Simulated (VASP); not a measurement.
# LiNbO3: structure and properties in VASP, part 2 of 5

How well does LDA reproduce what experiment finds for LiNbO3? The cell is relaxed first, and properties follow on it. The start is a cell from a database of measured crystal structures.

VASP 6.6.1, plane waves and PAW; the level of theory is named at each step.

So far. Step 2 (Relaxing cell and atoms (LDA)): It ends with a largest force of 0.008 eV/Å and a pressure of -0.04 GPa. The volume lies -4.7 % from that of the database's start, which holds the thermal and zero-point expansion of its experiment. LDA is known to overbind. The relaxed cell has a = 5.064, c = 13.675 Å (conventional setting).

## (3) Second relaxation

Level of this step: LDA; plane waves and PAW (Li_sv, Nb_sv, O) (VASP).

A relaxation keeps the plane waves of the cell it began with, so it is repeated from the new cell, on a basis made for it. The mesh changes with the cell too.

Contents of INCAR:

```
SYSTEM = LiNbO3
PREC = Accurate
ENCUT = 650
EDIFF = 1E-06
NELM = 100
ISMEAR = 0
SIGMA = 0.05
LREAL = .FALSE.
ALGO = Normal
GGA = CA
NBANDS = 44
LASPH = .TRUE.
LORBIT = 11
LWAVE = .FALSE.
LCHARG = .FALSE.
KPAR = 8
IBRION = 2
NSW = 60
ISIF = 3
EDIFFG = -0.01
```

Contents of POSCAR:

```
LiNbO3
1.0
    2.5318544503      1.4617668484      4.5584486399
   -2.5318544503      1.4617668484      4.5584486399
    0.0000000000     -2.9235336969      4.5584486399
Li Nb O
2 2 6
Direct
    0.2817193126      0.2817193126      0.2817193126
    0.7817193126      0.7817193126      0.7817193126
    0.9982165085      0.9982165085      0.9982165085
    0.4982165085      0.4982165085      0.4982165085
    0.1062264688      0.3673936902      0.7182590200
    0.7182590200      0.1062264688      0.3673936902
    0.3673936902      0.7182590200      0.1062264688
    0.2182590200      0.8673936902      0.6062264688
    0.8673936902      0.6062264688      0.2182590200
    0.6062264688      0.2182590200      0.8673936902
```

Contents of KPOINTS:

```
Automatic mesh
0
Gamma
6 6 6
0 0 0
```

The projector-augmented-wave data sets are Li_sv, Nb_sv and O (LDA family, release 64).

Launch:

```console
mpirun -np 8 vasp_std
```

The log of the run:

```text
[banner, memory and clock lines left out]
running    8 mpi-ranks, on    1 nodes
 distrk:  each k-point on    1 cores,    8 groups
 distr:  one band on    1 cores,    1 groups

 POSCAR found type information on POSCAR LiNbO
 POSCAR found :  3 types and      10 ions
 [... a notice as in an earlier step ...]

 LDA part: xc-table for (Slater(with rela. corr.)+CA(PZ))
 , standard interpolation
 POSCAR, INCAR and KPOINTS ok, starting setup
 FFT: planning ... GRIDC
 FFT: planning ... GRID_SOFT
 FFT: planning ... GRID
 WAVECAR not read
 entering main loop
       N       E                     dE             d eps       ncg     rms          rms(c)
DAV:   1     0.912946675833E+03    0.91295E+03   -0.40714E+04  2816   0.193E+03
DAV:   2    -0.147198054507E+02   -0.92767E+03   -0.89535E+03  3512   0.647E+02
DAV:   3    -0.996380890324E+02   -0.84918E+02   -0.84255E+02  4736   0.184E+02
DAV:   4    -0.105040671642E+03   -0.54026E+01   -0.53876E+01  5192   0.363E+01
DAV:   5    -0.105427245654E+03   -0.38657E+00   -0.38641E+00  4208   0.807E+00    0.272E+01
DAV:   6    -0.878693680543E+02    0.17558E+02   -0.79290E+01  4200   0.559E+01    0.925E+00
DAV:   7    -0.877341718059E+02    0.13520E+00   -0.80011E+00  4952   0.170E+01    0.561E+00
DAV:   8    -0.876328062755E+02    0.10137E+00   -0.65802E-01  4464   0.566E+00    0.153E+00
DAV:   9    -0.876337886763E+02   -0.98240E-03   -0.80274E-02  4744   0.212E+00    0.901E-01
DAV:  10    -0.876342973703E+02   -0.50869E-03   -0.17571E-02  4232   0.966E-01    0.866E-02
DAV:  11    -0.876342497098E+02    0.47661E-04   -0.13735E-03  4456   0.232E-01    0.451E-02
DAV:  12    -0.876342529231E+02   -0.32133E-05   -0.16995E-04  4680   0.111E-01    0.197E-02
DAV:  13    -0.876342562477E+02   -0.33246E-05   -0.15040E-05  4436   0.269E-02    0.850E-03
DAV:  14    -0.876342550186E+02    0.12290E-05   -0.51676E-06  3608   0.239E-02    0.232E-03
DAV:  15    -0.876342550644E+02   -0.45767E-07   -0.53360E-07  1784   0.575E-03
   1 F= -.87634255E+02 E0= -.87634255E+02  d E =-.876343E+02
 curvature:   0.00 expect dE= 0.000E+00 dE for cont linesearch  0.000E+00
 trial: gam= 0.00000 g(F)=  0.165E-04 g(S)=  0.145E-04 ort = 0.000E+00 (trialstep = 0.100E+01)
 search vector abs. value=  0.310E-04
 reached required accuracy - stopping structural energy minimisation
```

The job ended after 49 s (8 MPI ranks of Intel Xeon Platinum 8259CL at 2.50GHz (Skylake/Cascade Lake), shared host; peak memory 2.9 GiB; 5.7 min of CPU time).

OUTCAR, selected parts (step 3):

```text
  LATTYP: Found a trigonal (rhomboedric) cell.
 ALAT       =     5.4153950252
 COS(alpha) =     0.5628331890

 Found     32 irreducible k-points:

   k-points           NKPTS =     32   k-points in BZ     NKDIM =     32   number of bands    NBANDS=     44

   ENCUT  =  650.0 eV  47.77 Ry    6.91 a.u.  11.26 11.26 11.26*2*pi/ulx,y,z

   NELECT =      68.0000    total number of electrons

 E-fermi :   4.0402

 k-point     1 :       0.0000    0.0000    0.0000
  band No.  band energies     occupation
    ...
     30       3.1158      2.00000
     31       3.1274      2.00000
     32       3.2408      2.00000
     33       3.7228      2.00000
     34       3.7228      2.00000
     35       7.2055      0.00000
     36       7.2055      0.00000
     37       7.6307      0.00000
     38       8.9081      0.00000
     39       8.9081      0.00000
    ...

 k-point     2 :       0.1667    0.0000    0.0000
  band No.  band energies     occupation
    ...
     30       3.1704      2.00000
     31       3.3174      2.00000
     32       3.3597      2.00000
     33       3.5626      2.00000
     34       3.6483      2.00000
     35       7.2838      0.00000
     36       7.2908      0.00000
     37       7.6947      0.00000
     38       8.9190      0.00000
     39       9.0636      0.00000
    ...

  Total       -0.0330913     -0.0330913     -0.0285475     -0.0000000      0.0000000      0.0000000
  in kB       -0.5237691     -0.5237691     -0.4518497     -0.0000000      0.0000000      0.0000000
  external PRESSURE =      -0.4997960 kB  Pullay stress =       0.0000000 kB

 POSITION                                       TOTAL-FORCE (eV/Angst)
 -----------------------------------------------------------------------------------
      0.00000     -0.00000      3.85261        -0.000000     -0.000000      0.009535
      0.00000     -0.00000     10.69028        -0.000000     -0.000000      0.009535
      0.00000     -0.00000     13.65096        -0.000000     -0.000000      0.004045
      0.00000     -0.00000      6.81328        -0.000000     -0.000000      0.004045
     -0.66124     -1.40753      5.43312         0.000765     -0.000078     -0.004527
      1.54958      0.13112      5.43312        -0.000315      0.000701     -0.004527
     -0.88834      1.27641      5.43312        -0.000450     -0.000624     -0.004527
     -1.64351     -0.18535      7.71234         0.000450     -0.000624     -0.004527
      0.66124      1.51600      7.71234        -0.000765     -0.000078     -0.004527
      0.98228     -1.33065      7.71234         0.000315      0.000701     -0.004527
 -----------------------------------------------------------------------------------
    total drift:                                0.000000      0.000000     -0.000835

  FREE ENERGIE OF THE ION-ELECTRON SYSTEM (eV)
  ---------------------------------------------------
  free  energy   TOTEN  =       -87.6342550644 eV

  energy  without entropy=      -87.6342550644  energy(sigma->0) =      -87.63425506

 total charge
# of ion       s       p       d       tot
------------------------------------------
    1        2.018   0.075   0.000   2.093
    2        2.018   0.075   0.000   2.093
    3        2.226   6.159   2.126  10.510
    4        2.226   6.159   2.126  10.510
    5        1.556   3.506   0.000   5.063
    6        1.556   3.506   0.000   5.063
    7        1.556   3.506   0.000   5.063
    8        1.556   3.506   0.000   5.063
    9        1.556   3.506   0.000   5.063
   10        1.556   3.506   0.000   5.063
--------------------------------------------------
tot         17.827  33.505   4.251  55.583

[... 5 parts as in an earlier step ...]

[... 7 further parts left out ...]
```

CONTCAR:

```
LiNbO3
   1.00000000000000
     2.5318544503000000    1.4617668483999999    4.5584486398999999
    -2.5318544503000000    1.4617668483999999    4.5584486398999999
     0.0000000000000000   -2.9235336968999999    4.5584486398999999
  Li              Nb              O
     2     2     6
Direct
     0.2817193126000035    0.2817193126000035    0.2817193126000035
     0.7817193126000035    0.7817193126000035    0.7817193126000035
     0.9982165085000005    0.9982165085000005    0.9982165085000005
     0.4982165085000005    0.4982165085000005    0.4982165085000005
     0.1062264688000027    0.3673936901999966    0.7182590199999979
     0.7182590199999979    0.1062264688000027    0.3673936901999966
     0.3673936901999966    0.7182590199999979    0.1062264688000027
     0.2182590199999979    0.8673936901999966    0.6062264688000027
     0.8673936901999966    0.6062264688000027    0.2182590199999979
     0.6062264688000027    0.2182590199999979    0.8673936901999966
```

Little changed from the start: no atom moved by 0.005 Å and no cell edge by 0.1 %.

This step gave:

```yaml
irreducible_k_points: 32
free_energy_toten: -87.6343 eV
fermi_energy: 4.040 eV
pressure: -0.04998 GPa
valence_top_at_k: 0.1667, 0.1667, 0.1667
conduction_bottom_at_k: 0, 0, 0
scf_cycles_over_all_ionic_steps: 15
```

It ends with a largest force of 0.010 eV/Å and a pressure of -0.05 GPa. The volume moved by under 0.01 %: the run met its threshold at the first step.

## (4) Single point with fields (LDA)

A single point on the relaxed cell gives a clean self-consistent state, with density, ELF and potential written out.

Changes to INCAR since step 3:

```diff
@@ -14,7 +14,5 @@
 LWAVE = .FALSE.
-LCHARG = .FALSE.
-KPAR = 8
-IBRION = 2
-NSW = 60
-ISIF = 3
-EDIFFG = -0.01
+LCHARG = .TRUE.
+ISIF = 2
+LELF = .TRUE.
+LVHAR = .TRUE.
```

POSCAR is that of step 3.

KPOINTS is that of step 3.

Launch:

```console
mpirun -np 8 vasp_std
```

The log of the run:

```text
[banner, memory and clock lines left out]
running    8 mpi-ranks, on    1 nodes
 distrk:  each k-point on    8 cores,    1 groups
 distr:  one band on    1 cores,    8 groups

 POSCAR found type information on POSCAR LiNbO
 POSCAR found :  3 types and      10 ions
 [... a notice as in an earlier step ...]

 LDA part: xc-table for (Slater(with rela. corr.)+CA(PZ))
 , standard interpolation
|                                                                             |
|           W    W    AA    RRRRR   N    N  II  N    N   GGGG   !!!           |
|           W    W   A  A   R    R  NN   N  II  NN   N  G    G  !!!           |
|           W    W  A    A  R    R  N N  N  II  N N  N  G       !!!           |
|           W WW W  AAAAAA  RRRRR   N  N N  II  N  N N  G  GGG   !            |
|           WW  WW  A    A  R   R   N   NN  II  N   NN  G    G                |
|           W    W  A    A  R    R  N    N  II  N    N   GGGG   !!!           |
|                                                                             |
|     The number of bands has been changed from the values supplied in        |
|     The orbitals not found in the WAVECAR file will be initialized with     |
|     random numbers, which is usually adequate. For correlated               |
|     calculations, however, you should redo the groundstate calculation.     |
|     I found NBANDS = 44. Now, NBANDS = 48.                                  |
|                                                                             |

 POSCAR, INCAR and KPOINTS ok, starting setup
 FFT: planning ... GRIDC
 FFT: planning ... GRID_SOFT
 FFT: planning ... GRID
 WAVECAR not read
 entering main loop
       N       E                     dE             d eps       ncg     rms          rms(c)
DAV:   1     0.866066388284E+03    0.86607E+03   -0.39909E+04  3072   0.177E+03
DAV:   2    -0.210233848740E+02   -0.88709E+03   -0.84519E+03  3712   0.579E+02
DAV:   3    -0.997953543240E+02   -0.78772E+02   -0.77915E+02  5096   0.167E+02
DAV:   4    -0.105038160694E+03   -0.52428E+01   -0.52195E+01  5488   0.330E+01
DAV:   5    -0.105429418677E+03   -0.39126E+00   -0.39104E+00  4672   0.776E+00    0.272E+01
DAV:   6    -0.879594390289E+02    0.17470E+02   -0.59294E+01  4832   0.512E+01    0.900E+00
DAV:   7    -0.877371237218E+02    0.22232E+00   -0.67171E+00  5048   0.149E+01    0.575E+00
DAV:   8    -0.876392828559E+02    0.97841E-01   -0.78702E-01  4856   0.597E+00    0.143E+00
DAV:   9    -0.876345258300E+02    0.47570E-02   -0.85146E-02  4960   0.249E+00    0.108E+00
DAV:  10    -0.876344096863E+02    0.11614E-03   -0.22109E-02  4344   0.104E+00    0.126E-01
DAV:  11    -0.876342140586E+02    0.19563E-03   -0.20074E-03  4144   0.267E-01    0.375E-02
DAV:  12    -0.876342518313E+02   -0.37773E-04   -0.25415E-04  5936   0.103E-01    0.280E-02
DAV:  13    -0.876342557728E+02   -0.39415E-05   -0.12764E-05  4576   0.290E-02    0.967E-03
DAV:  14    -0.876342551277E+02    0.64507E-06   -0.62259E-06  3856   0.288E-02
   1 F= -.87634255E+02 E0= -.87634255E+02  d E =-.137652E-23
```

The job ended after 62 s (8 MPI ranks; peak memory 1.4 GiB; 7.2 min of CPU time).

OUTCAR, selected parts (step 4):

```text
 Found     32 irreducible k-points:

   k-points           NKPTS =     32   k-points in BZ     NKDIM =     32   number of bands    NBANDS=     48

   NELECT =      68.0000    total number of electrons

 E-fermi :   4.0903

 k-point     1 :       0.0000    0.0000    0.0000
  band No.  band energies     occupation
    ...
     30       3.1158      2.00000
     31       3.1274      2.00000
     32       3.2408      2.00000
     33       3.7228      2.00000
     34       3.7228      2.00000
     35       7.2053      0.00000
     36       7.2053      0.00000
     37       7.6305      0.00000
     38       8.9079      0.00000
     39       8.9079      0.00000
    ...

 k-point     2 :       0.1667    0.0000    0.0000
  band No.  band energies     occupation
    ...
     30       3.1704      2.00000
     31       3.3174      2.00000
     32       3.3597      2.00000
     33       3.5626      2.00000
     34       3.6483      2.00000
     35       7.2836      0.00000
     36       7.2905      0.00000
     37       7.6945      0.00000
     38       8.9187      0.00000
     39       9.0633      0.00000
    ...

  Total       -0.0240075     -0.0240075     -0.0192558      0.0000000      0.0000000     -0.0000000
  in kB       -0.3799904     -0.3799904     -0.3047808      0.0000000      0.0000000     -0.0000000
  external PRESSURE =      -0.3549205 kB  Pullay stress =       0.0000000 kB

 POSITION                                       TOTAL-FORCE (eV/Angst)
 -----------------------------------------------------------------------------------
      0.00000     -0.00000      3.85261        -0.000000     -0.000000      0.009478
      0.00000     -0.00000     10.69028        -0.000000     -0.000000      0.009478
      0.00000     -0.00000     13.65096        -0.000000     -0.000000      0.004340
      0.00000     -0.00000      6.81328        -0.000000     -0.000000      0.004340
     -0.66124     -1.40753      5.43312         0.000798     -0.000189     -0.004606
      1.54958      0.13112      5.43312        -0.000236      0.000786     -0.004606
     -0.88834      1.27641      5.43312        -0.000563     -0.000597     -0.004606
     -1.64351     -0.18535      7.71234         0.000563     -0.000597     -0.004606
      0.66124      1.51600      7.71234        -0.000798     -0.000189     -0.004606
      0.98228     -1.33065      7.71234         0.000236      0.000786     -0.004606
 -----------------------------------------------------------------------------------
    total drift:                                0.000000      0.000000     -0.001336

  FREE ENERGIE OF THE ION-ELECTRON SYSTEM (eV)
  ---------------------------------------------------
  free  energy   TOTEN  =       -87.6342551277 eV

  energy  without entropy=      -87.6342551277  energy(sigma->0) =      -87.63425513

[... 9 parts as in an earlier step ...]

[... 5 further parts left out ...]
```

Numbers from this step:

| Property | Result |
| --- | --- |
| SCF cycles | 14 |
| bands | 48 |
| Fermi energy | 4.090 eV |
| pressure | -0.03549 GPa |

Valence electrons inside each PAW sphere by angular momentum. Sphere charges, by row:

| atom | s (e) | p (e) | d (e) | tot (e) |
| --- | --- | --- | --- | --- |
| Li1 | 2.018 | 0.075 | 0 | 2.093 |
| Li2 | 2.018 | 0.075 | 0 | 2.093 |
| Nb3 | 2.226 | 6.159 | 2.126 | 10.51 |
| Nb4 | 2.226 | 6.159 | 2.126 | 10.51 |
| O5 | 1.556 | 3.506 | 0 | 5.063 |
| O6 | 1.556 | 3.506 | 0 | 5.063 |
| O7 | 1.556 | 3.506 | 0 | 5.063 |
| O8 | 1.556 | 3.506 | 0 | 5.063 |
| O9 | 1.556 | 3.506 | 0 | 5.063 |
| O10 | 1.556 | 3.506 | 0 | 5.063 |

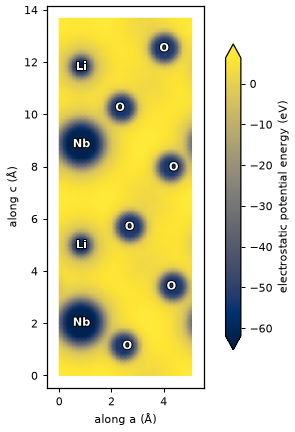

Electrostatic potential energy in the ac plane of the conventional cell at fractional y = 0.000, with atoms of Li and Nb and O within 0.2 Å of it. With pseudopotentials it is smooth inside the atoms' cores, unlike the true potential. The map starts off the cell's origin, so that atoms lie inside it.

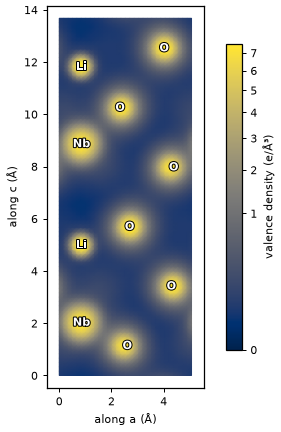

Valence density in the ac plane of the conventional cell at fractional y = 0.000, with atoms of Li and Nb and O within 0.2 Å of it. It is the smooth field of the valence electrons, not physical close to the nuclei. The map starts off the cell's origin, so that atoms lie inside it. The colour scale is stretched toward low values.

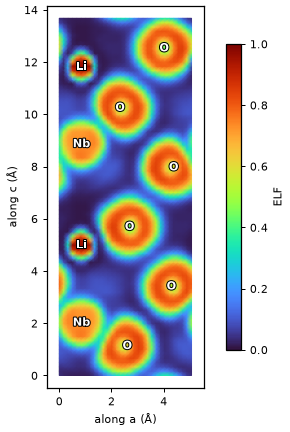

ELF in the ac plane of the conventional cell at fractional y = 0.000, with atoms of Li and Nb and O within 0.2 Å of it. It is the smooth field of the valence electrons, not physical close to the nuclei. The map starts off the cell's origin, so that atoms lie inside it.

In this run the pressure is -0.04 GPa, small enough to go on.

(Continued in part 3 of 5.)

[Lines on the potential files, build, host, timing and source positions are cut from VASP's logs without a mark.]

[Logs are printed without paths, hosts, clocks, repeated set-up lines and the standing remarks that a program may print on its own settings, such as how far it seeks lower states.]

[Hosts, paths, dates, database ids (printed as entryN), source tags and the programs' standing remarks are cut or masked in the printed files.]

[A measured line is paired with the nearest computed mode of its activity, which favours agreement.]

[In band tables of VASP the shares of atoms and orbitals are scaled to a sum of 1 inside the atoms' spheres.]
